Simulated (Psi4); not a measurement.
# AlCl (aluminium monochloride) at wB97X-D/6-31G(d) (spherical functions, sweep point 3)

Aim: a geometry optimisation of AlCl (aluminium monochloride). 

Program for the calculation: Psi4 1.11.

3 further runs of the same task are left out: 3 set aside as unsound or not needed.

**What is known from experiment.**

For the free AlCl molecule, ultraviolet absorption in laser-ablated gas cooled by helium puts the A¹Π(v′=0) ← X¹Σ⁺(v=0) Q branch of Al³⁵Cl, a peak of overlapping lines, at 38237.4877 ± 0.0005 cm⁻¹ [1]. Laser-induced fluorescence in a cryogenic buffer-gas beam used the same Q transitions, at a nominal wavelength of 261.5 nm [2]. A Dunham fit to the absorption data, which cover only the 0–0 and 1–1 bands, gives a minimum-to-minimum energy Tₑ of 38253.22 ± 0.02 cm⁻¹ [1]. The Q-branch peak lies about 16 cm⁻¹ below this, chiefly because the zero-point energy is smaller in the A state.

For the A state, the fit gives harmonic frequencies ωₑ of 452.54 ± 0.05 cm⁻¹ (Al³⁵Cl) and 447.19 ± 0.05 cm⁻¹ (Al³⁷Cl) [1]; anharmonicity puts the fundamentals about 11 cm⁻¹ lower. The rotational constants Bₑ are 0.24535 ± 0.00002 and 0.23958 ± 0.00002 cm⁻¹, respectively [1]. The equilibrium bond length is reported as 2.1220 Å [1], but Bₑ implies a bond about 0.002 Å longer, so the third decimal is doubtful.

For the a³Π₁ state, two experimental Tₑ values quoted from earlier work are 24593.84 and 24855.46 cm⁻¹ [1]. Their difference is close to the zero-point energy of the triplet state, so the higher value may refer to its v=0 level, counted from the ground-state minimum, rather than to its own minimum. The same two experiments give a³Π₁–a³Π₀ splittings of 65.84 and 62.36 cm⁻¹, and a³Π₂–a³Π₁ splittings of 64.16 and 64.29 cm⁻¹ [1]; the spread is thus much larger for the lower interval.

Sources

[1] "Spectroscopy on the $A^1\Pi \leftarrow X^1\Sigma^+$ Transition of Buffer-Gas Cooled AlCl" (2021, arXiv:2105.01211)
[2] "Low Duty Cycle Pulsed UV Technique for Spectroscopy of Aluminum Monochloride" (2024, arXiv:2406.03483)

This is context; the session makes no direct comparison.

### 1 The molecule

AlCl: 2 atoms, total charge 0, spin state singlet. SMILES: `[Al][Cl]`. The bond length is the measured one. The run starts from this shape.

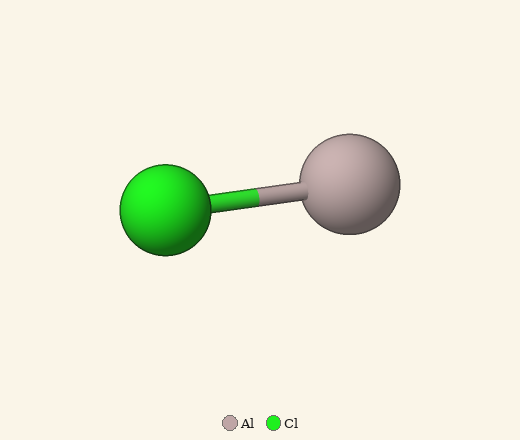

The structure, seen from a chosen angle (aluminium light grey, chlorine green).

### 2 A structure relaxation at wB97X-D/6-31G(d) (spherical functions, sweep point 3)

Input file job.dat:

```
memory 1600 mb

molecule {
  0 1
  Al     0.000000     0.000000     0.000000
  Cl     0.000000     0.000000     2.130113
  units angstrom
  symmetry c1
}

set {
  puream true
  scf_type pk
  dft_radial_points 99
  dft_spherical_points 590
  g_convergence gau_tight
  geom_maxiter 50
}

opt('wb97x-d/6-31G*')
```

Started as:

```console
$ psi4 job.dat job.out -n 1
```

job.out:

```text
[...]
  Running in c1 symmetry.
[...]
  Nuclear repulsion =   54.902328448335837
[...]
  Multiplicity = 1
[...]
  Nalpha       = 15
  Nbeta        = 15
[...]
    Number of basis functions: 36
[...]
   @RKS iter   1:  -702.61014852526375   -4.46553e-01   5.37883e-03 ADIIS/DIIS
[...]
   @RKS iter   3:  -702.63442301666532   -9.54969e-12   8.19305e-09 DIIS
[...]
    Orbital Energies [Eh]
    ---------------------
    Doubly Occupied:
       1A   -101.671876     2A    -56.227396     3A     -9.560370
       4A     -7.303151     5A     -7.300717     6A     -7.300717
       7A     -4.285024     8A     -2.824167     9A     -2.824167
      10A     -2.820291    11A     -0.896774    12A     -0.489248
      13A     -0.406763    14A     -0.406763    15A     -0.324899
[...]
  @RKS Final Energy:  -702.63442301666532
   => Energetics <=
    Nuclear Repulsion Energy =             54.2469660295237759
    One-Electron Energy =               -1080.9436800574592326
    Two-Electron Energy =                 358.2512729098095861
    DFT Exchange-Correlation Energy =     -34.1889513086517525
    Empirical Dispersion Energy =          -0.0000305898875747
    VV10 Nonlocal Energy =                  0.0000000000000000
    Total Energy =                       -702.6344230166653233
[...]
 Multipole Moments:
 ------------------------------------------------------------------------------------
     Multipole            Electronic (a.u.)      Nuclear  (a.u.)        Total (a.u.)
 ------------------------------------------------------------------------------------
 L = 1.  Multiply by 2.5417464519 to convert [e a0] to [Debye]
 Dipole X            :          0.0000000            0.0000000            0.0000000
 Dipole Y            :          0.0000000            0.0000000            0.0000000
 Dipole Z            :         -0.9546309            0.2690356           -0.6855954
 Magnitude           :                                                    0.6855954
[...]
  -Total Gradient:
     Atom            X                  Y                   Z
    ------   -----------------  -----------------  -----------------
       1       -0.000000000000    -0.000000000000    -0.000089761913
       2       -0.000000000000     0.000000000000    -0.000090309272
[...]
    Final optimized geometry and variables:
    Molecular point group: c1
    Full point group: C_inf_v
    Geometry (in Angstrom), charge = 0, multiplicity = 1:
    AL           0.000000000000     0.000000000000    -1.216901098252
    CL           0.000000000000     0.000000000000     0.938945986254
    Psi4 run time: 0:00:11.90
[...]
```

On the terminal:

```text
Optimizer: Optimization complete!
```

Run time: 13 s. Hardware: 1 thread of Intel Xeon 6975P-C (Granite Rapids), shared host; peak memory 0.34 GiB.

The path in brief:

```csv
step,energy from the first frame kept (eV),largest force (eV/Å)
0,0.0000,0.3466
1,-0.0036,0.1406
2,-0.0044,0.0112
3,-0.0044,0.0050
4,-0.0044,0.0046
```

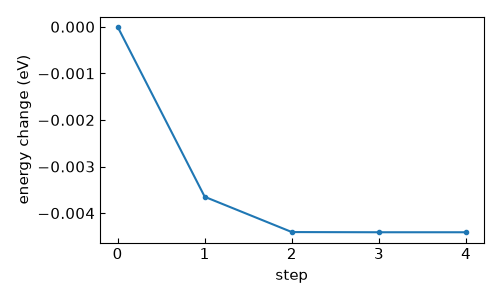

Energy along the run.

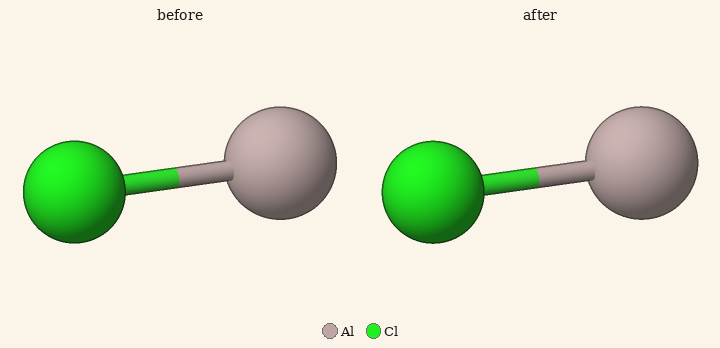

Before and after, at one scale.

After the run. Bond lengths: Al1–Cl2 2.156 Å.

### 3 Outcome

At wB97X-D/6-31G* (spherical functions, sweep point 3):

```
               quantity          value
total energy at the end  -702.63442 Eh
          dipole moment         1.74 D
            HOMO energy       -8.84 eV
            LUMO energy       -0.07 eV
          HOMO–LUMO gap        8.77 eV
            bond length        2.156 Å
      dispersion energy   -0.08 kJ/mol
```

In words: At the final geometry: Bond lengths: Al1–Cl2 2.156 Å. The optimisation took 5 steps and changed the energy by -0.004 eV.
